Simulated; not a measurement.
# Single-point calculation, with input and output: MoTe2

System: MoTe2 (P2₁/m, 12 atoms in the cell).
Method: DFT LDA, scalar-relativistic, plane waves, PAW, no spin polarisation.

The structure derives from an entry of the Crystallography Open Database. Figures and captions count atoms from 1; the log counts them from 0 in places.

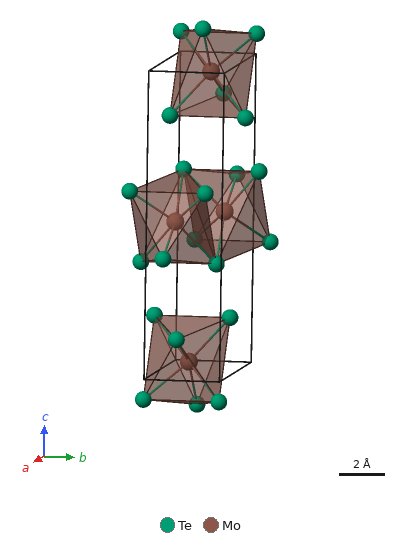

*The structure as given in the input (polyhedral view of the cell of the calculation, seen slightly off an axis; polyhedra are completed across the faces of the cell). An atom can appear more than once, as a periodic image.*

Key numbers:

| quantity | value |
| --- | --- |
| outcome | converged |
| space group (tolerance 0.01 Å) | P2₁/m (11) |
| electrons treated | 184 |
| free energy | −73992.1833 eV |
| Fermi energy | 12.170 eV |
| gap on the k-point mesh | none (metallic) |
| pressure | −3.32 GPa |
| largest force (length of the vector) | 0.412 eV/Å |
| hardware | 2 threads of Arm Neoverse V2, 24 GiB of memory available, shared host |
| wall time | 20 s (CPU time 40 s) |
| peak memory | 0.98 GiB |

Input:
```yaml
crystal:
  lattice:
    - [6.33, 0.0, 0.0]
    - [0.0, 3.469, 0.0]
    - [-0.9467947088, 0.0, 13.8276237937]
  atoms:
    - { symbol: Te, position: [0.5568, 0.75, 0.3516] }
    - { symbol: Te, position: [0.4432, 0.25, 0.6484] }
    - { symbol: Te, position: [0.5888, 0.25, 0.1045] }
    - { symbol: Te, position: [0.4112, 0.75, 0.8955] }
    - { symbol: Te, position: [0.097, 0.75, 0.1486] }
    - { symbol: Te, position: [0.903, 0.25, 0.8514] }
    - { symbol: Te, position: [0.0563, 0.25, 0.3955] }
    - { symbol: Te, position: [0.9437, 0.75, 0.6045] }
    - { symbol: Mo, position: [0.3181, 0.75, 0.5066] }
    - { symbol: Mo, position: [0.6819, 0.25, 0.4934] }
    - { symbol: Mo, position: [0.1833, 0.25, 0.0074] }
    - { symbol: Mo, position: [0.8167, 0.75, 0.9926] }
basis:
  ecutwfc: 420
kpoints:
  mp_grid: { grid: [4, 6, 2] }
hamiltonian:
  xc: lda
scf:
  occupations: { method: gaussian, width: 0.1 }
output:
  forces: true
  stress: true
  eigenvalues: true
```

Command:
```bash
dft run input.yaml --threads 2 --pin off --max-ram 5120MiB --backend cpu --events-out ev --progress --plain --runs-dir out
```

Output:
```
Engine: dft, aarch64-unknown-linux-gnu
Pseudopotentials: kind: paw
Pseudopotential: Te, paw, valence charge 16, recommended cutoff 420 eV (normal), Te.paw
Pseudopotential: Mo, paw, valence charge 14, recommended cutoff 420 eV (normal), Mo.paw
Functional definition: SPW92
  exchange = slater_x
  correlation = pw_c
Crystal: 12 atoms, lattice volume = 303.638 Å³
Basis set: ecut = 420 eV, 5919 PW (Γ)
Bands: 111, of which v1, the nominal top of the filled ones, is band 92 counted from 1 (91 counted from 0)
Symmetry: 4 space group operations
Space group: P21/m (ITA 11), of the structure as read, at distance tolerance 6.7e-5 Å
k-points: 24 of 48
Non-local potential: Te, projectors of the file, l = 0: 2, l = 1: 2, l = 2: 2, l = 3: 2
Non-local potential: Mo, projectors of the file, l = 0: 3, l = 1: 2, l = 2: 2, l = 3: 1
PAW form: soft (Blöchl's): semilocal exchange-correlation on the pseudo side does not see the compensation charge
PAW frozen core: Te, regenerated for the run's functional, and the local potential with it (the file was generated under x = pbe(κ = 0.804, μ = 0.2195149727645171), c = pbe(β = 0.06672455060314922))
PAW frozen core: Mo, regenerated for the run's functional, and the local potential with it (the file was generated under x = pbe(κ = 0.804, μ = 0.2195149727645171), c = pbe(β = 0.06672455060314922))
PAW one-centre angular grid: Te, 590 points (default); XC on 64 Gauss nodes
PAW one-centre angular grid: Mo, 590 points (default); XC on 64 Gauss nodes
Initial density: superposition of atomic densities (neutral atoms: chi_scale 0, normalization atom), corrected by the library's trained network
Initial wavefunctions: pseudopotential atomic-orbital guess
Functional: x = slater, c = lda
SCF iter   1: F=—  HF=-73992.213930 eV  |F-HF|=—  |Δ(HF+E_count)|=         —  Δρ=8.05e-3  dr2=2.64e-1  ethr=1.77e-3  ⟨swp⟩=6.5  Hψ=9903  notcnv=0  defer=5
preconditioner: auto → LDOS  [metal: Δε(μ)=0.025 eV  Ē_g=7.246 eV  σ=0.100 eV  W_gap=0.14  n_scr=82 (ndim 8)  ℏωp=18.1 eV  f_vac=0.028  D(μ)=4.49/eV (n_scr^D=18)  β→1.0]
SCF iter   2: F=—  HF=-73992.220339 eV  |F-HF|=—  |Δ(HF+E_count)|=   6.41e-3  Δρ=5.75e-3  dr2=3.33e-1  ethr=1.44e-4  ⟨swp⟩=2.2  Hψ=4121  notcnv=0  defer=250
SCF iter   3: F=—  HF=-73992.185842 eV  |F-HF|=—  |Δ(HF+E_count)|=   3.45e-2  Δρ=1.50e-3  dr2=2.11e-2  ethr=1.44e-4  ⟨swp⟩=2.0  Hψ=3203  notcnv=0  defer=250
SCF iter   4: F=—  HF=-73992.183310 eV  |F-HF|=—  |Δ(HF+E_count)|=   2.53e-3  Δρ=2.34e-4  dr2=1.99e-4  ethr=1.15e-5  ⟨swp⟩=2.0  Hψ=3008  notcnv=0  defer=250
SCF iter   5: F=—  HF=-73992.183229 eV  |F-HF|=—  |Δ(HF+E_count)|=   8.10e-5  Δρ=4.84e-5  dr2=1.30e-5  ethr=1.08e-7  ⟨swp⟩=2.0  Hψ=4504  notcnv=0  defer=250
SCF iter   6: F=—  HF=-73992.183330 eV  |F-HF|=—  |Δ(HF+E_count)|=   1.01e-4  Δρ=1.22e-5  dr2=7.31e-7  ethr=7.06e-9  ⟨swp⟩=2.0  Hψ=4657  notcnv=0  defer=20
SCF iter   7: F=—  HF=-73992.183330 eV  |F-HF|=—  |Δ(HF+E_count)|=   6.80e-9  Δρ=4.41e-6  dr2=1.01e-7  ethr=5.43e-11  ⟨swp⟩=11.1  Hψ=12356  notcnv=0
SCF iter   8: F=-73992.183330 eV  HF=-73992.183330 eV  |F-HF|=7.44e-9  |Δ(HF+E_count)|=   1.06e-8  Δρ=1.19e-6  dr2=9.63e-9  ethr=5.43e-11  ⟨swp⟩=4.0  Hψ=7770  notcnv=0
SCF 1 converged in 8 iterations: F = -73992.183330 eV  dr2 = 9.63e-9
  greatest PAW one-centre occupation: 0.999 electrons in one spin orbital (limit 2), on the Te atom at site 5 (counted from 0), in its partial waves of l = 2
```

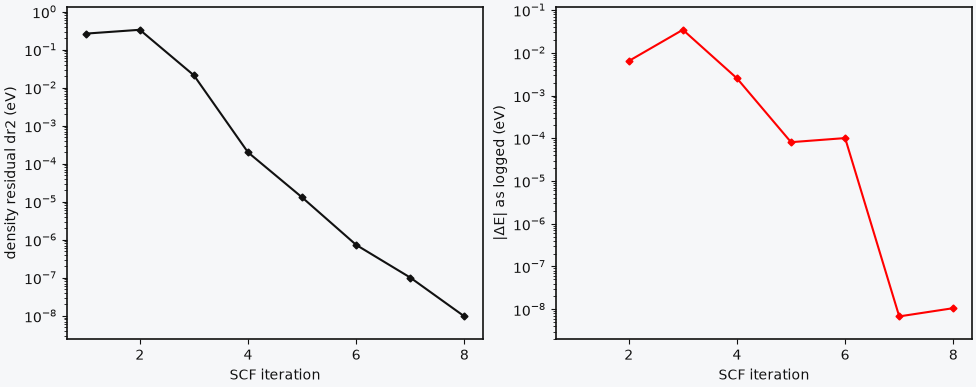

*Convergence of the self-consistent field: density residual dr2 and size of the energy change against the SCF iteration.*

The residual falls almost steadily, with no more than small rises.

```
SCF converged after 8 iterations
Free energy (F): -73992.183330 eV
Harris-Foulkes:  -73992.183330 eV  (|F-HF|=7.44e-9)
Internal energy: -73992.159490 eV  (E = F + TS)
E sigma→0 (E₀):  -73992.171410 eV
Entropy (-TS):   -0.023841 eV (-1.987 meV/atom)
Fermi energy:    12.170183 eV
--- Per-component energies (eV) ---
  E_band       = -2374.475751
  E_kinetic    = 3227.428876
  E_local      = -15273.721100  (includes V_loc(G=0)·N_el)
  E_nonlocal   = -1842.617998
  E_hartree    = 8463.610871
  E_xc         = -1723.773818
  E_vxc        = -1757.910953  (∫ρ·V_xc dr)
  E_paw        = -48441.324593  (= ΣΔE_a)
  E_vpaw       = -3654.875963  (= ΣTr[D̂ρ^β])
  E_aug_tail   = -0.001440  (compensation charges beyond the density's cutoff)
  E_ewald      = -18409.080843
  E_core_change = 7.320554  (= ΣΔE_core)
  E_smearing   = -0.023841  (= −TS)
  E_closure    = -0.000000  (closes the sum)
  Σ components = -73992.183330   (vs F -73992.183330, Δ=0.00e0)
--- Forces (eV/Å), atoms counted from 1 ---
  atom   1  Te    -0.00193415     0.00000000     0.41249496
  atom   2  Te     0.00193415     0.00000000    -0.41249496
  atom   3  Te    -0.00959519     0.00000000    -0.30702190
  atom   4  Te     0.00959519     0.00000000     0.30702190
  atom   5  Te     0.01029536     0.00000000    -0.37409502
  atom   6  Te    -0.01029536     0.00000000     0.37409502
  atom   7  Te    -0.01508593     0.00000000     0.27329125
  atom   8  Te     0.01508593     0.00000000    -0.27329125
  atom   9  Mo     0.26499962     0.00000000    -0.01039869
  atom  10  Mo    -0.26499962     0.00000000     0.01039869
  atom  11  Mo    -0.19573838     0.00000000    -0.02898596
  atom  12  Mo     0.19573838     0.00000000     0.02898596
  max |Σ_I F_I| component: 5.20e-17 eV/Å
--- Stress (GPa, compression-positive) ---
       -3.113731       0.000000       0.077638
        0.000000      -3.310094       0.000000
        0.077638       0.000000      -3.546534
  P = ⅓ Tr σ = -3.3235 GPa (-33.235 kbar)
--- Band table (eV; the first three rows and the last of 24) ---
  k-point 0: bands = ["-48.7620", "-48.7335", "-48.7049", "-48.6750", "-24.7364", "-24.7287", "-24.7205", "-24.7202", "-24.7021", "-24.6944", "-24.6939", "-24.6886", "-24.6845", "-24.6844", "-24.6827", "-24.6689", "-24.6622", "-24.6597", "-24.6597", "-24.6534", "-24.6482", "-24.6343", "-24.6286", "-24.6268", "-24.6244", "-24.6242", "-24.6121", "-24.6101", "-24.5905", "-24.5866", "-24.5836", "-24.5745", "-24.5726", "-24.5714", "-24.5458", "-24.5439", "-24.5381", "-24.5321", "-24.5296", "-24.5256", "-24.5060", "-24.4982", "-24.4901", "-24.4859", "-23.0593", "-23.0339", "-22.9678", "-22.9554", "-22.9412", "-22.9267", "-22.8127", "-22.7939", "-22.7826", "-22.7610", "-22.6414", "-22.6093", "-1.0621", "-0.7423", "-0.1597", "0.3568", "0.7805", "0.9686", "0.9766", "1.2137", "6.2415", "6.4026", "6.5520", "7.1013", "7.5542", "7.6998", "7.9416", "8.0828", "8.7060", "9.5866", "9.5875", "9.6792", "9.6968", "9.7399", "9.8648", "10.1681", "10.3431", "10.3590", "10.7594", "10.9214", "11.2538", "11.4589", "11.5727", "11.6866", "11.7603", "12.0701", "12.2765", "12.3022", "12.6108", "12.8600", "13.0924", "13.1933", "13.2721", "13.9319", "14.1880", "14.2053", "14.4048", "14.8557", "15.1476", "15.1496", "15.3263", "15.4659", "15.6068", "15.7712", "16.6875", "16.8035", "17.1971"]
  k-point 1: bands = ["-48.7620", "-48.7335", "-48.7049", "-48.6750", "-24.7364", "-24.7287", "-24.7205", "-24.7202", "-24.7020", "-24.6944", "-24.6939", "-24.6886", "-24.6845", "-24.6844", "-24.6827", "-24.6689", "-24.6622", "-24.6597", "-24.6597", "-24.6534", "-24.6482", "-24.6343", "-24.6286", "-24.6268", "-24.6244", "-24.6241", "-24.6121", "-24.6101", "-24.5905", "-24.5866", "-24.5836", "-24.5745", "-24.5727", "-24.5714", "-24.5458", "-24.5439", "-24.5381", "-24.5321", "-24.5296", "-24.5257", "-24.5060", "-24.4982", "-24.4901", "-24.4859", "-23.0593", "-23.0339", "-22.9678", "-22.9554", "-22.9412", "-22.9267", "-22.8127", "-22.7939", "-22.7826", "-22.7610", "-22.6414", "-22.6093", "-0.9564", "-0.9198", "0.1206", "0.1486", "0.8019", "0.8160", "1.1490", "1.1687", "6.3436", "6.3945", "6.8207", "6.8579", "7.2735", "7.4036", "8.0835", "8.2970", "9.1628", "9.3072", "9.6193", "9.6422", "9.7016", "9.7353", "9.9498", "9.9976", "10.3015", "10.4636", "10.7254", "10.8219", "11.3884", "11.4235", "11.4972", "11.5523", "12.1191", "12.1564", "12.1680", "12.1715", "12.6242", "12.7371", "13.1127", "13.1765", "13.6556", "13.8833", "14.1764", "14.2523", "14.2722", "14.2889", "15.4120", "15.4154", "15.4291", "15.4561", "15.5225", "15.5285", "16.8324", "16.9994", "17.2508"]
  k-point 2: bands = ["-48.7568", "-48.7281", "-48.7073", "-48.6775", "-24.7324", "-24.7245", "-24.7220", "-24.7202", "-24.6978", "-24.6961", "-24.6912", "-24.6888", "-24.6869", "-24.6846", "-24.6813", "-24.6695", "-24.6627", "-24.6615", "-24.6604", "-24.6561", "-24.6468", "-24.6348", "-24.6273", "-24.6248", "-24.6228", "-24.6188", "-24.6147", "-24.6128", "-24.5848", "-24.5846", "-24.5810", "-24.5770", "-24.5754", "-24.5744", "-24.5454", "-24.5449", "-24.5384", "-24.5350", "-24.5291", "-24.5252", "-24.5057", "-24.4985", "-24.4895", "-24.4855", "-23.0538", "-23.0287", "-23.0025", "-22.9761", "-22.9391", "-22.9103", "-22.8444", "-22.8142", "-22.7759", "-22.7430", "-22.6443", "-22.6121", "-0.7527", "-0.4365", "0.0485", "0.5341", "0.9295", "1.0992", "1.1650", "1.3889", "6.5603", "6.7250", "6.8434", "7.2686", "7.6172", "8.0255", "8.0406", "8.1350", "8.5734", "8.9461", "9.0515", "9.2892", "9.4820", "9.5547", "9.6429", "9.8193", "10.2369", "10.2796", "10.3767", "10.7402", "10.8023", "10.8400", "11.1230", "11.1364", "11.4941", "11.5372", "11.8722", "11.8915", "12.2303", "12.4157", "13.2613", "13.2810", "13.5366", "13.8745", "13.9993", "14.0332", "14.1715", "14.1984", "14.3494", "14.5238", "14.9425", "15.2516", "15.3276", "15.4930", "16.9825", "17.0762", "17.9310"]
  k-point 23: bands = ["-48.7277", "-48.7277", "-48.6985", "-48.6985", "-24.7347", "-24.7347", "-24.7067", "-24.7067", "-24.7005", "-24.7005", "-24.6988", "-24.6988", "-24.6748", "-24.6748", "-24.6722", "-24.6722", "-24.6657", "-24.6657", "-24.6619", "-24.6619", "-24.6398", "-24.6398", "-24.6265", "-24.6265", "-24.6210", "-24.6210", "-24.6021", "-24.6021", "-24.5850", "-24.5850", "-24.5835", "-24.5835", "-24.5643", "-24.5643", "-24.5455", "-24.5455", "-24.5414", "-24.5414", "-24.5257", "-24.5257", "-24.5015", "-24.5015", "-24.4860", "-24.4860", "-23.0943", "-23.0943", "-23.0686", "-23.0686", "-22.8794", "-22.8794", "-22.8499", "-22.8499", "-22.7014", "-22.7014", "-22.6687", "-22.6687", "1.0416", "1.0416", "1.1409", "1.1409", "1.4111", "1.4111", "1.4764", "1.4764", "6.2236", "6.2236", "6.3007", "6.3007", "7.2342", "7.2342", "7.3560", "7.3560", "8.5481", "8.5481", "8.7835", "8.7835", "9.5015", "9.5015", "9.5809", "9.5809", "9.8314", "9.8314", "9.8925", "9.8925", "10.3143", "10.3143", "10.4009", "10.4009", "11.1399", "11.1399", "11.2257", "11.2257", "13.1819", "13.1819", "13.2035", "13.2035", "13.8198", "13.8198", "13.9245", "13.9245", "14.3375", "14.3375", "14.4788", "14.4788", "15.4544", "15.4544", "15.5908", "15.5908", "16.6488", "16.6488", "16.8351"]
```

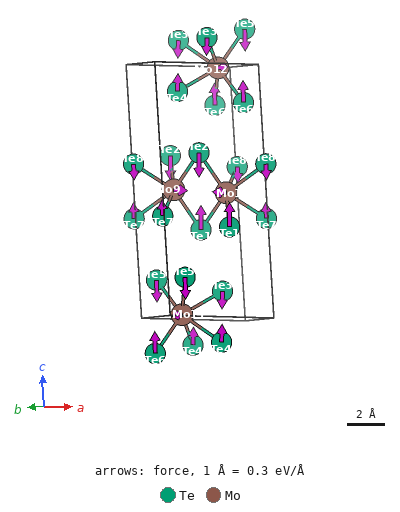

*Forces on the atoms as pink arrows (ball-and-stick view of the cell of the calculation, seen at an oblique angle; bonded neighbours outside the cell are drawn too; atoms are numbered from 1 in the order of the input).*

The largest act on Te1, Te2 (0.41 eV/Å); Te5, Te6 (0.37 eV/Å); Te3, Te4 (0.31 eV/Å); Te7, Te8 (0.27 eV/Å), among others. The geometry is not a stationary point of this energy.
